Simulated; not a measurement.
# CH₆OS₂Si: a spread of methods and bases

Aim: run CH₆OS₂Si under a spread of inputs, and see what each costs and gives.

The runs use an electronic-structure code, Gaussian basis; the settings change from run to run.

### 1 The relaxed structure

An earlier PBE0-D4 in a triple-zeta def2 set relaxation fixed the geometry.

SMILES `OC([SiH3])(S)S`, 11 atoms, charge 0, spin multiplicity 1.

Atoms are counted from 1 here; the program's logs count them from 0.

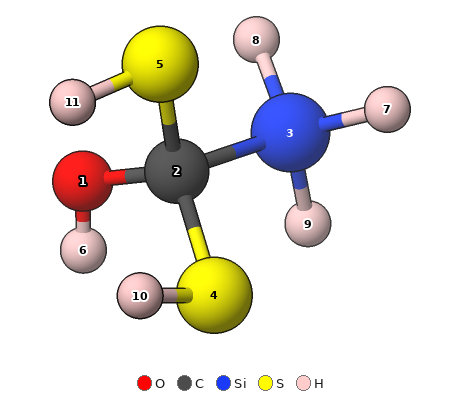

The structure; oxygen red, carbon dark grey, silicon blue, sulfur yellow, hydrogen pink; atoms are numbered from 1 in the order of the file.

### 2 PBE-QIDH/cc-pVDZ

Set apart from the defaults: relativity set to none, high accuracy, the search for lower states set to light.

in.yaml

```yaml
crystal:
  periodic: [false, false, false]
  atoms:
    - {symbol: O, position_ang: [-1.073805, 1.109726, 0.233684]}
    - {symbol: C, position_ang: [-0.110991, 0.184794, -0.234214]}
    - {symbol: Si, position_ang: [0.239680, -1.134310, 1.121280]}
    - {symbol: S, position_ang: [1.480609, 0.998790, -0.579280]}
    - {symbol: S, position_ang: [-0.819121, -0.693444, -1.638877]}
    - {symbol: H, position_ang: [-0.605074, 1.755852, 0.774775]}
    - {symbol: H, position_ang: [1.126183, -2.207025, 0.608390]}
    - {symbol: H, position_ang: [-1.063302, -1.686918, 1.557251]}
    - {symbol: H, position_ang: [0.898127, -0.416164, 2.243177]}
    - {symbol: H, position_ang: [1.103673, 1.623550, -1.709692]}
    - {symbol: H, position_ang: [-1.110577, 0.408048, -2.355996]}
basis:
  gaussian: {orbitals: cc-pVDZ}
hamiltonian: {xc: {name: PBE-QIDH}, pseudopotentials: {relativity: none}}
accuracy: high
scf: {lower_state_search: light}
output: {forces: true}
```

On the command line:

```
$ dft run in.yaml --threads 4 --pin off --events-out ev --progress --plain --max-ram 10444MiB
```

Output, cut to the lines that bear on the results:

```text
Functional definition: PBE-QIDH
  name "PBE-QIDH"
  cite "Brémond, Sancho-García, Pérez-Jiménez & Adamo, J. Chem. Phys. 141, 031101 (2014) doi:10.1063/1.4890314"
  cite "Perdew, Burke & Ernzerhof, Phys. Rev. Lett. 77, 3865 (1996) doi:10.1103/PhysRevLett.77.3865"
[...]
2715 factors; integrals over basis functions are off by at most 3.9e-9 eV
[...]
mean field -32698.73304927 eV, -1201.6562755633 hartree, gradient 6.0e-8 eV, S^2 0.000000; 0 other end points of the search recorded, 0 dependent functions left out
17 core orbitals not correlated: weight in the atoms' cores, before any rotation towards them, 1.000 or more for the frozen orbitals, at most 0.000 for the correlated occupied ones
reference -32698.73305037 eV, -1201.6562756036 hartree; 16, 16 occupied and 79, 79 virtual orbitals, 2715 factors
second order -21.88431196 eV of doubles, -0.00000000 eV of singles
[...]
Total energy: -32706.02782102 eV, -1201.9243534805 hartree
Atom 0 at    -1.073805     1.109726     0.233684 Å, force    -0.060109    -0.035966    -0.065577 eV/Å
Atom 1 at    -0.110991     0.184794    -0.234214 Å, force    -0.039911     0.150786     0.183081 eV/Å
Atom 2 at     0.239680    -1.134310     1.121280 Å, force    -0.030272    -0.038348     0.100098 eV/Å
Atom 3 at     1.480609     0.998790    -0.579280 Å, force     0.209543     0.077911     0.006967 eV/Å
Atom 4 at    -0.819121    -0.693444    -1.638877 Å, force    -0.086839    -0.151820    -0.168920 eV/Å
Atom 5 at    -0.605074     1.755852     0.774775 Å, force     0.072388    -0.092067    -0.037884 eV/Å
Atom 6 at     1.126183    -2.207025     0.608390 Å, force     0.043568    -0.049691    -0.013353 eV/Å
Atom 7 at    -1.063302    -1.686918     1.557251 Å, force    -0.054802    -0.031949     0.032854 eV/Å
Atom 8 at     0.898127    -0.416164     2.243177 Å, force     0.022402     0.026577     0.060213 eV/Å
Atom 9 at     1.103673     1.623550    -1.709692 Å, force    -0.039746     0.051975    -0.079022 eV/Å
Atom 10 at    -1.110577     0.408048    -2.355996 Å, force    -0.036221     0.092592    -0.018458 eV/Å
Dipole moment:     0.070790     0.271025     0.010346 e Å
```

It took 11 s on 4 threads of Intel Xeon 6975P-C, shared host; peak memory 0.65 GiB.

Largest force 0.243 eV/Å, dipole 1.35 D.

### 3 PBE0-DH/STO-3G

Set apart from the defaults: unrestricted orbitals, coordinates scaled by 1.12.

in.yaml

```yaml
crystal:
  periodic: [false, false, false]
  atoms:
    - {symbol: O, position_ang: [-1.202661, 1.242893, 0.261727]}
    - {symbol: C, position_ang: [-0.124310, 0.206970, -0.262319]}
    - {symbol: Si, position_ang: [0.268441, -1.270427, 1.255833]}
    - {symbol: S, position_ang: [1.658282, 1.118645, -0.648794]}
    - {symbol: S, position_ang: [-0.917416, -0.776657, -1.835542]}
    - {symbol: H, position_ang: [-0.677683, 1.966554, 0.867748]}
    - {symbol: H, position_ang: [1.261325, -2.471868, 0.681397]}
    - {symbol: H, position_ang: [-1.190898, -1.889348, 1.744121]}
    - {symbol: H, position_ang: [1.005902, -0.466104, 2.512359]}
    - {symbol: H, position_ang: [1.236113, 1.818376, -1.914855]}
    - {symbol: H, position_ang: [-1.243847, 0.457014, -2.638715]}
basis:
  gaussian: {orbitals: STO-3G}
magnetization: {spin_polarized: true, initial_magnetization: 0}
hamiltonian: {xc: {name: PBE0-DH}}
output: {forces: true}
```

Same command.

Output, cut to the lines that bear on the results:

```text
Functional definition: PBE0-DH
  name "PBE0-DH"
  cite "Brémond & Adamo, J. Chem. Phys. 135, 024106 (2011) doi:10.1063/1.3604569"
  cite "Perdew, Burke & Ernzerhof, Phys. Rev. Lett. 77, 3865 (1996) doi:10.1103/PhysRevLett.77.3865"
[...]
517 factors; integrals over basis functions are off by at most 3.1e-5 eV
[...]
mean field -32335.58872494 eV, -1188.3109677922 hartree, gradient 2.5e-6 eV, S^2 0.000000; 0 other end points of the search recorded, 0 dependent functions left out
17 core orbitals not correlated: weight in the atoms' cores, before any rotation towards them, 1.000 or more for the frozen orbitals, at most 0.000 for the correlated occupied ones
reference -32335.58873706 eV, -1188.3109682376 hartree; 16, 16 occupied and 10, 10 virtual orbitals, 517 factors
second order -8.88769933 eV of doubles, -0.00000000 eV of singles
[...]
Atom 1 at    -0.124310     0.206970    -0.262319 Å, force     0.044672     0.304960     0.673966 eV/Å
Atom 2 at     0.268441    -1.270427     1.255833 Å, force    -0.038662     0.211449     0.314136 eV/Å
Atom 3 at     1.658282     1.118645    -0.648794 Å, force    -4.193520     0.123053    -2.461514 eV/Å
Atom 4 at    -0.917416    -0.776657    -1.835542 Å, force     0.600739     5.045615     0.970372 eV/Å
Atom 5 at    -0.677683     1.966554     0.867748 Å, force    -0.586652    -2.283177    -1.684893 eV/Å
Atom 6 at     1.261325    -2.471868     0.681397 Å, force    -2.391951     2.880750     1.358855 eV/Å
Atom 7 at    -1.190898    -1.889348     1.744121 Å, force     3.534327     1.413208    -1.123550 eV/Å
Atom 8 at     1.005902    -0.466104     2.512359 Å, force    -1.768638    -2.026616    -2.971246 eV/Å
Atom 9 at     1.236113     1.818376    -1.914855 Å, force     0.871375    -1.804775     3.184492 eV/Å
Atom 10 at    -1.243847     0.457014    -2.638715 Å, force     0.864783    -3.005786     2.111341 eV/Å
Dipole moment:     0.102541     0.112005     0.057565 e Å
```

Wall time 1.4 s (4 threads of Intel Xeon 6975P-C, shared host); peak memory 0.47 GiB.

Largest force 5.173 eV/Å, dipole 0.78 D, ⟨S²⟩ 0.000.

### 4 B3LYP/cc-pVDZ

Set apart from the defaults: D3(BJ) with three-body dispersion.

in.yaml

```yaml
crystal:
  periodic: [false, false, false]
  atoms:
    - {symbol: O, position_ang: [-1.073805, 1.109726, 0.233684]}
    - {symbol: C, position_ang: [-0.110991, 0.184794, -0.234214]}
    - {symbol: Si, position_ang: [0.239680, -1.134310, 1.121280]}
    - {symbol: S, position_ang: [1.480609, 0.998790, -0.579280]}
    - {symbol: S, position_ang: [-0.819121, -0.693444, -1.638877]}
    - {symbol: H, position_ang: [-0.605074, 1.755852, 0.774775]}
    - {symbol: H, position_ang: [1.126183, -2.207025, 0.608390]}
    - {symbol: H, position_ang: [-1.063302, -1.686918, 1.557251]}
    - {symbol: H, position_ang: [0.898127, -0.416164, 2.243177]}
    - {symbol: H, position_ang: [1.103673, 1.623550, -1.709692]}
    - {symbol: H, position_ang: [-1.110577, 0.408048, -2.355996]}
basis:
  gaussian: {orbitals: cc-pVDZ}
hamiltonian: {xc: {name: B3LYP}, dispersion: d3bjatm}
output: {forces: true}
```

Same command.

Output, cut to the lines that bear on the results:

```text
Functional definition: B3LYP
  name "B3LYP"
  cite "Stephens, Devlin, Chabalowski & Frisch, J. Phys. Chem. 98, 11623 (1994) doi:10.1021/j100096a001"
  cite "Becke, Phys. Rev. A 38, 3098 (1988) doi:10.1103/PhysRevA.38.3098"
  cite "Lee, Yang & Parr, Phys. Rev. B 37, 785 (1988) doi:10.1103/PhysRevB.37.785"
  cite "Vosko, Wilk & Nusair, Can. J. Phys. 58, 1200 (1980) doi:10.1139/p80-159"
[...]
1092 factors; integrals over basis functions are off by at most 9.4e-4 eV
[...]
mean field -32730.91911849 eV, -1202.8390917906 hartree, gradient 2.4e-5 eV, S^2 0.000000; 0 other end points of the search recorded, 0 dependent functions left out
[...]
reference -32730.91938576 eV, -1202.8391016125 hartree; 33, 33 occupied and 79, 79 virtual orbitals, 1092 factors
Total energy: -32731.53675464 eV, -1202.8617895004 hartree
Atom 0 at    -1.073805     1.109726     0.233684 Å, force    -0.509989     0.004131    -0.091210 eV/Å
Atom 1 at    -0.110991     0.184794    -0.234214 Å, force    -0.036891    -0.050144     0.312488 eV/Å
Atom 2 at     0.239680    -1.134310     1.121280 Å, force    -0.006798    -0.109422     0.154151 eV/Å
Atom 3 at     1.480609     0.998790    -0.579280 Å, force     0.752642     0.173381     0.168986 eV/Å
Atom 4 at    -0.819121    -0.693444    -1.638877 Å, force    -0.218854    -0.639119    -0.370258 eV/Å
Atom 5 at    -0.605074     1.755852     0.774775 Å, force     0.210475     0.213693     0.196093 eV/Å
Atom 6 at     1.126183    -2.207025     0.608390 Å, force     0.103432    -0.132194    -0.036559 eV/Å
Atom 7 at    -1.063302    -1.686918     1.557251 Å, force    -0.139809    -0.069292     0.065264 eV/Å
Atom 8 at     0.898127    -0.416164     2.243177 Å, force     0.063756     0.072564     0.133979 eV/Å
Atom 9 at     1.103673     1.623550    -1.709692 Å, force    -0.107426     0.202974    -0.332733 eV/Å
Atom 10 at    -1.110577     0.408048    -2.355996 Å, force    -0.110539     0.333427    -0.200202 eV/Å
Dipole moment:     0.064923     0.255970     0.019308 e Å
```

Wall time 1.4 s (4 threads of Intel Xeon 6975P-C, shared host); peak memory 0.47 GiB.

Largest force 0.791 eV/Å, dipole 1.27 D.

### 5 B3LYP/x2c-TZVPPall

Edit in.yaml of step 4 so:

```diff
@@ -15,4 +15,4 @@
 basis:
-  gaussian: {orbitals: cc-pVDZ}
-hamiltonian: {xc: {name: B3LYP}, dispersion: d3bjatm}
+  gaussian: {orbitals: x2c-TZVPPall}
+hamiltonian: {xc: {name: B3LYP}}
 output: {forces: true}
```

Same command.

Output, cut to the lines that bear on the results:

```text
Functional definition: B3LYP
  name "B3LYP"
  cite "Stephens, Devlin, Chabalowski & Frisch, J. Phys. Chem. 98, 11623 (1994) doi:10.1021/j100096a001"
  cite "Becke, Phys. Rev. A 38, 3098 (1988) doi:10.1103/PhysRevA.38.3098"
  cite "Lee, Yang & Parr, Phys. Rev. B 37, 785 (1988) doi:10.1103/PhysRevB.37.785"
  cite "Vosko, Wilk & Nusair, Can. J. Phys. 58, 1200 (1980) doi:10.1139/p80-159"
[...]
1595 factors; their error is unknown
[...]
mean field -32811.18179910 eV, -1205.7886908991 hartree, gradient 3.5e-5 eV, S^2 0.000000; 0 other end points of the search recorded, 0 dependent functions left out
[...]
reference -32811.18208621 eV, -1205.7887014500 hartree; 33, 33 occupied and 239, 239 virtual orbitals, 1595 factors
Total energy: -32811.18208621 eV, -1205.7887014500 hartree
Relativity: scalar
Atom 0 at    -1.073805     1.109726     0.233684 Å, force    -0.221919     0.264605     0.162858 eV/Å
Atom 1 at    -0.110991     0.184794    -0.234214 Å, force     0.118236    -0.269183     0.097743 eV/Å
Atom 2 at     0.239680    -1.134310     1.121280 Å, force     0.013997    -0.149079     0.204541 eV/Å
Atom 3 at     1.480609     0.998790    -0.579280 Å, force     0.330967     0.224595    -0.101761 eV/Å
Atom 4 at    -0.819121    -0.693444    -1.638877 Å, force    -0.188462    -0.145511    -0.325770 eV/Å
Atom 5 at    -0.605074     1.755852     0.774775 Å, force    -0.058273     0.056454     0.019940 eV/Å
Atom 6 at     1.126183    -2.207025     0.608390 Å, force    -0.064815     0.065116     0.051837 eV/Å
Atom 7 at    -1.063302    -1.686918     1.557251 Å, force     0.102263     0.025503    -0.016217 eV/Å
Atom 8 at     0.898127    -0.416164     2.243177 Å, force    -0.045899    -0.068540    -0.066252 eV/Å
Atom 9 at     1.103673     1.623550    -1.709692 Å, force     0.025385     0.012722    -0.002159 eV/Å
Atom 10 at    -1.110577     0.408048    -2.355996 Å, force    -0.011480    -0.016683    -0.024759 eV/Å
Dipole moment:     0.093604     0.213566     0.033691 e Å
```

It took 4.9 s on 4 threads of Intel Xeon 6975P-C, shared host; peak memory 0.95 GiB.

Largest force 0.413 eV/Å, dipole 1.13 D.

(Part 1 of 2 ends here.)
